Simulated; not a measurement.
# C2H6AlNO: a spread of methods and bases

Aim: run C2H6AlNO under a spread of inputs, and see what each costs and gives.

The runs use an electronic-structure code, Gaussian basis; the settings change from run to run.

## Step 1: The molecule

The geometry comes from an earlier relaxation with PBE0-D4 in a triple-zeta def2 set; it is a stationary point, not always the lowest conformer.

SMILES `CC1[NH][AlH][O]1`, 11 atoms, charge 0, spin multiplicity 1.

Atoms are counted from 1 here; the program's logs count them from 0.

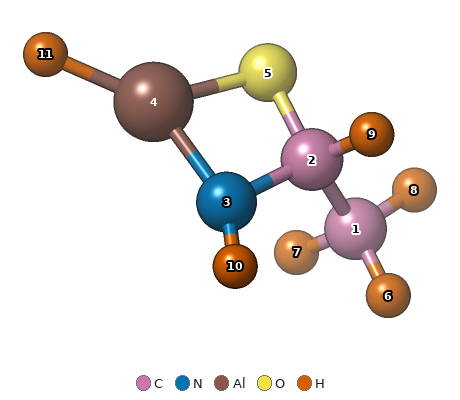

The geometry (carbon pink, nitrogen blue, aluminium brown, oxygen yellow, hydrogen orange); atoms are numbered from 1 in the order of the file.

## Step 2: BHLYP/pcseg-2

Set apart from the defaults: D4 dispersion.

Input file in.yaml:

```yaml
crystal:
  periodic: [false, false, false]
  atoms:
    - {symbol: C, position_ang: [-0.579227, 1.023924, -0.864867]}
    - {symbol: C, position_ang: [0.488472, 0.214200, -0.170454]}
    - {symbol: N, position_ang: [0.203813, -1.225999, -0.098797]}
    - {symbol: Al, position_ang: [0.256650, -1.078560, 1.650629]}
    - {symbol: O, position_ang: [0.580444, 0.563980, 1.213170]}
    - {symbol: H, position_ang: [-0.653224, 0.740756, -1.918534]}
    - {symbol: H, position_ang: [-1.545784, 0.851112, -0.385663]}
    - {symbol: H, position_ang: [-0.339880, 2.087901, -0.808161]}
    - {symbol: H, position_ang: [1.465022, 0.403254, -0.641472]}
    - {symbol: H, position_ang: [0.059453, -1.747699, -0.942576]}
    - {symbol: H, position_ang: [0.129658, -1.889869, 2.987226]}
basis:
  gaussian: {orbitals: pcseg-2}
hamiltonian: {xc: {name: BHLYP}, dispersion: d4}
output: {forces: true}
```

On the command line:

```console
dft run in.yaml --threads 4 --pin off --events-out ev --progress --plain --max-ram 10444MiB
```

What it wrote, shortened:

```text
Functional definition: BHLYP
  name "BHLYP"
  cite "Becke, J. Chem. Phys. 98, 1372 (1993) doi:10.1063/1.464304"
  cite "Becke, Phys. Rev. A 38, 3098 (1988) doi:10.1103/PhysRevA.38.3098"
  cite "Lee, Yang & Parr, Phys. Rev. B 37, 785 (1988) doi:10.1103/PhysRevB.37.785"
[...]
1319 factors; their error is unknown
[...]
mean field -12306.33283398 eV, -452.2493901167 hartree, gradient 2.6e-5 eV, S^2 0.000000; 0 other end points of the search recorded, 0 dependent functions left out
[...]
reference -12306.33304110 eV, -452.2493977283 hartree; 23, 23 occupied and 215, 215 virtual orbitals, 1319 factors
Total energy: -12306.59715810 eV, -452.2591038491 hartree
Atom 0 at    -0.579227     1.023924    -0.864867 Å, force    -0.134130     0.115157    -0.074872 eV/Å
Atom 1 at     0.488472     0.214200    -0.170454 Å, force     0.293926     0.178916    -0.144616 eV/Å
Atom 2 at     0.203813    -1.225999    -0.098797 Å, force    -0.037890    -0.065617     0.011791 eV/Å
Atom 3 at     0.256650    -1.078560     1.650629 Å, force     0.058697     0.205328    -0.130536 eV/Å
Atom 4 at     0.580444     0.563980     1.213170 Å, force    -0.130952    -0.559201    -0.134116 eV/Å
Atom 5 at    -0.653224     0.740756    -1.918534 Å, force     0.019519     0.071866     0.309758 eV/Å
Atom 6 at    -1.545784     0.851112    -0.385663 Å, force     0.279745     0.064794    -0.151983 eV/Å
Atom 7 at    -0.339880     2.087901    -0.808161 Å, force    -0.074235    -0.316598    -0.011134 eV/Å
Atom 8 at     1.465022     0.403254    -0.641472 Å, force    -0.360554    -0.063300     0.169553 eV/Å
Atom 9 at     0.059453    -1.747699    -0.942576 Å, force     0.068120     0.235430     0.375545 eV/Å
Atom 10 at     0.129658    -1.889869     2.987226 Å, force     0.017753     0.133223    -0.219391 eV/Å
Dipole moment:    -0.093429    -0.377098    -0.113539 e Å
```

Run time: 2.7 s. Hardware: 4 threads of Intel Xeon Platinum 8488C, shared host; peak memory 0.66 GiB.

Largest force 0.590 eV/Å, dipole 1.94 D.

## Step 3: r2SCAN0/cc-pVTZ

Set apart from the defaults: unrestricted orbitals, coordinates scaled by 0.92, D4 dispersion, high accuracy, the search for lower states set to off.

Input file in.yaml:

```yaml
crystal:
  periodic: [false, false, false]
  atoms:
    - {symbol: C, position_ang: [-0.532889, 0.942010, -0.795678]}
    - {symbol: C, position_ang: [0.449395, 0.197064, -0.156818]}
    - {symbol: N, position_ang: [0.187508, -1.127919, -0.090894]}
    - {symbol: Al, position_ang: [0.236118, -0.992275, 1.518579]}
    - {symbol: O, position_ang: [0.534009, 0.518861, 1.116116]}
    - {symbol: H, position_ang: [-0.600966, 0.681496, -1.765052]}
    - {symbol: H, position_ang: [-1.422121, 0.783023, -0.354810]}
    - {symbol: H, position_ang: [-0.312690, 1.920869, -0.743508]}
    - {symbol: H, position_ang: [1.347820, 0.370993, -0.590154]}
    - {symbol: H, position_ang: [0.054697, -1.607883, -0.867170]}
    - {symbol: H, position_ang: [0.119286, -1.738679, 2.748248]}
basis:
  gaussian: {orbitals: cc-pVTZ}
magnetization: {spin_polarized: true, initial_magnetization: 0}
hamiltonian: {xc: {name: r2SCAN0}, dispersion: d4}
accuracy: high
scf: {lower_state_search: off}
output: {forces: true}
```

Launched as before.

What it wrote, shortened:

```text
Functional definition: r2SCAN0
  name "r2SCAN0"
  cite "Bursch, Neugebauer, Ehlert & Grimme, J. Chem. Phys. 156, 134105 (2022) doi:10.1063/5.0086040"
  cite "Furness, Kaplan, Ning, Perdew & Sun, J. Phys. Chem. Lett. 11, 8208 (2020) doi:10.1021/acs.jpclett.0c02405"
  cite "Furness, Kaplan, Ning, Perdew & Sun, J. Phys. Chem. Lett. 11, 9248 (2020) doi:10.1021/acs.jpclett.0c03077"
  parent r2scan
[...]
4222 factors; integrals over basis functions are off by at most 3.6e-9 eV
[...]
mean field -12302.29899093 eV, -452.1011491188 hartree, gradient 6.6e-8 eV, S^2 0.000000; 0 other end points of the search recorded, 0 dependent functions left out
[...]
reference -12302.29899474 eV, -452.1011492588 hartree; 23, 23 occupied and 215, 215 virtual orbitals, 4222 factors
Total energy: -12302.36371723 eV, -452.1035277667 hartree
[...]
Atom 2 at     0.187508    -1.127919    -0.090894 Å, force    -0.491075    -3.613129    -1.333988 eV/Å
Atom 3 at     0.236118    -0.992275     1.518579 Å, force    -0.558398    -3.107303     4.675776 eV/Å
Atom 4 at     0.534009     0.518861     1.116116 Å, force     1.433738     6.122946     4.301025 eV/Å
Atom 5 at    -0.600966     0.681496    -1.765052 Å, force    -0.353834    -0.837178    -3.475028 eV/Å
Atom 6 at    -1.422121     0.783023    -0.354810 Å, force    -3.223203    -0.529727     1.553296 eV/Å
Atom 7 at    -0.312690     1.920869    -0.743508 Å, force     0.699614     3.531064     0.131742 eV/Å
Atom 8 at     1.347820     0.370993    -0.590154 Å, force     3.277036     0.665524    -1.733943 eV/Å
Atom 9 at     0.054697    -1.607883    -0.867170 Å, force    -0.664335    -2.456389    -3.892506 eV/Å
Atom 10 at     0.119286    -1.738679     2.748248 Å, force    -0.192616    -1.214218     2.009052 eV/Å
Dipole moment:    -0.068718    -0.285937    -0.183411 e Å
Checks for a lower state left out: stability, starts, cluster_reference, orbital_swaps, neighbouring_geometries, increment
```

Wall time 17 s (4 threads of Intel Xeon Platinum 8488C, shared host); peak memory 1.8 GiB.

Largest force 7.619 eV/Å, dipole 1.66 D, ⟨S²⟩ 0.000.

## Step 4: B3LYP/aug-cc-pVDZ

Options: D4 dispersion, the search for lower states set to light.

Input file in.yaml:

```yaml
crystal:
  periodic: [false, false, false]
  atoms:
    - {symbol: C, position_ang: [-0.579227, 1.023924, -0.864867]}
    - {symbol: C, position_ang: [0.488472, 0.214200, -0.170454]}
    - {symbol: N, position_ang: [0.203813, -1.225999, -0.098797]}
    - {symbol: Al, position_ang: [0.256650, -1.078560, 1.650629]}
    - {symbol: O, position_ang: [0.580444, 0.563980, 1.213170]}
    - {symbol: H, position_ang: [-0.653224, 0.740756, -1.918534]}
    - {symbol: H, position_ang: [-1.545784, 0.851112, -0.385663]}
    - {symbol: H, position_ang: [-0.339880, 2.087901, -0.808161]}
    - {symbol: H, position_ang: [1.465022, 0.403254, -0.641472]}
    - {symbol: H, position_ang: [0.059453, -1.747699, -0.942576]}
    - {symbol: H, position_ang: [0.129658, -1.889869, 2.987226]}
basis:
  gaussian: {orbitals: aug-cc-pVDZ}
hamiltonian: {xc: {name: B3LYP}, dispersion: d4}
scf: {lower_state_search: light}
output: {forces: true}
```

Same command.

What it wrote, shortened:

```text
Functional definition: B3LYP
  name "B3LYP"
  cite "Stephens, Devlin, Chabalowski & Frisch, J. Phys. Chem. 98, 11623 (1994) doi:10.1021/j100096a001"
  cite "Becke, Phys. Rev. A 38, 3098 (1988) doi:10.1103/PhysRevA.38.3098"
  cite "Lee, Yang & Parr, Phys. Rev. B 37, 785 (1988) doi:10.1103/PhysRevB.37.785"
  cite "Vosko, Wilk & Nusair, Can. J. Phys. 58, 1200 (1980) doi:10.1139/p80-159"
[...]
1700 factors; integrals over basis functions are off by at most 8.1e-4 eV
[...]
mean field -12308.08813598 eV, -452.3138962755 hartree, gradient 3.1e-5 eV, S^2 0.000000; 0 other end points of the search recorded, 0 dependent functions left out
[...]
reference -12308.08849182 eV, -452.3139093523 hartree; 23, 23 occupied and 150, 150 virtual orbitals, 1700 factors
Total energy: -12308.44910834 eV, -452.3271617649 hartree
Atom 0 at    -0.579227     1.023924    -0.864867 Å, force    -0.083999     0.066342    -0.046697 eV/Å
Atom 1 at     0.488472     0.214200    -0.170454 Å, force     0.112027     0.222925    -0.482955 eV/Å
Atom 2 at     0.203813    -1.225999    -0.098797 Å, force    -0.016573    -0.190136    -0.420099 eV/Å
Atom 3 at     0.256650    -1.078560     1.650629 Å, force    -0.151972    -0.825855     1.095184 eV/Å
Atom 4 at     0.580444     0.563980     1.213170 Å, force     0.167107     0.743127     0.249824 eV/Å
Atom 5 at    -0.653224     0.740756    -1.918534 Å, force    -0.011549    -0.058412    -0.216502 eV/Å
Atom 6 at    -1.545784     0.851112    -0.385663 Å, force    -0.191844    -0.032243     0.091732 eV/Å
Atom 7 at    -0.339880     2.087901    -0.808161 Å, force     0.053075     0.216401     0.007062 eV/Å
Atom 8 at     1.465022     0.403254    -0.641472 Å, force     0.169679     0.032930    -0.075948 eV/Å
Atom 9 at     0.059453    -1.747699    -0.942576 Å, force    -0.048701    -0.180749    -0.201843 eV/Å
Atom 10 at     0.129658    -1.889869     2.987226 Å, force     0.002750     0.005672     0.000241 eV/Å
Dipole moment:    -0.085292    -0.339794    -0.133878 e Å
```

Wall time 2.9 s (4 threads of Intel Xeon Platinum 8488C, shared host); peak memory 0.54 GiB.

Largest force 1.380 eV/Å, dipole 1.80 D.

## Step 5: B97/cc-pVTZ-DK

Set apart from the defaults: unrestricted orbitals, density fitting with cc-pVTZ-jkfit, a point charge of 0.50 e beside it, the search for lower states set to full.

Edit in.yaml of step 4 so:

```diff
@@ -15,5 +15,5 @@
 basis:
-  gaussian: {orbitals: aug-cc-pVDZ}
-hamiltonian: {xc: {name: B3LYP}, dispersion: d4}
-scf: {lower_state_search: light}
-output: {forces: true}
+  gaussian: {orbitals: cc-pVTZ-DK, fitting: {mean_field: cc-pVTZ-jkfit}, point_charges: [{charge: 0.50, position_ang: [5.336, -0.065, 0.569]}]}
+magnetization: {spin_polarized: true, initial_magnetization: 0}
+hamiltonian: {xc: {name: B97}}
+scf: {lower_state_search: full}
```

Launched as before.

What it wrote, shortened:

```text
Functional definition: B97
  name "B97"
  cite "Becke, J. Chem. Phys. 107, 8554 (1997) doi:10.1063/1.475007"
[...]
      + integral(e_c_pw_opposite_spin*poly(b97_u_opposite, cos0, cos1, cos2))
617 factors; integrals over basis functions are off by at most 7.3e-1 eV
[...]
mean field -12321.41804213 eV, -452.8037612911 hartree, gradient 3.4e-5 eV, S^2 0.000000; 0 other end points of the search recorded, 0 dependent functions left out
reference -12321.41807248 eV, -452.8037624065 hartree; 23, 23 occupied and 215, 215 virtual orbitals, 617 factors
Total energy: -12321.41807248 eV, -452.8037624065 hartree
Relativity: scalar
```

Wall time 7.5 s (4 threads of Intel Xeon Platinum 8488C, shared host); peak memory 0.87 GiB.

⟨S²⟩ 0.000.

## Step 6: r2SCAN50/6-31++G**

Options: D3(BJ) dispersion.

Edit in.yaml of step 5 so:

```diff
@@ -15,5 +15,3 @@
 basis:
-  gaussian: {orbitals: cc-pVTZ-DK, fitting: {mean_field: cc-pVTZ-jkfit}, point_charges: [{charge: 0.50, position_ang: [5.336, -0.065, 0.569]}]}
-magnetization: {spin_polarized: true, initial_magnetization: 0}
-hamiltonian: {xc: {name: B97}}
-scf: {lower_state_search: full}
+  gaussian: {orbitals: "6-31++G**"}
+hamiltonian: {xc: {name: r2SCAN50}, dispersion: d3bj}
```

The command is unchanged.

What it wrote, shortened:

```text
Warning: the engine holds no damping parameters fitted to this dispersion correction and functional, so the run takes those fitted to r2scan50 beside the three-body term, which d3bj leaves out (hamiltonian.dispersion, under Limitations)
Functional definition: r2SCAN50
  name "r2SCAN50"
  cite "Bursch, Neugebauer, Ehlert & Grimme, J. Chem. Phys. 156, 134105 (2022) doi:10.1063/5.0086040"
  cite "Furness, Kaplan, Ning, Perdew & Sun, J. Phys. Chem. Lett. 11, 8208 (2020) doi:10.1021/acs.jpclett.0c02405"
  cite "Furness, Kaplan, Ning, Perdew & Sun, J. Phys. Chem. Lett. 11, 9248 (2020) doi:10.1021/acs.jpclett.0c03077"
  parent r2scan
[...]
1470 factors; their error is unknown
[...]
mean field -12301.45433968 eV, -452.0701087580 hartree, gradient 1.2e-5 eV, S^2 0.000000; 0 other end points of the search recorded, 0 dependent functions left out
reference -12301.45436417 eV, -452.0701096580 hartree; 23, 23 occupied and 112, 112 virtual orbitals, 1470 factors
Total energy: -12301.53064302 eV, -452.0729128539 hartree
```

Wall time 1.9 s (4 threads of Intel Xeon Platinum 8488C, shared host).

(Part 1 of 2 ends here.)
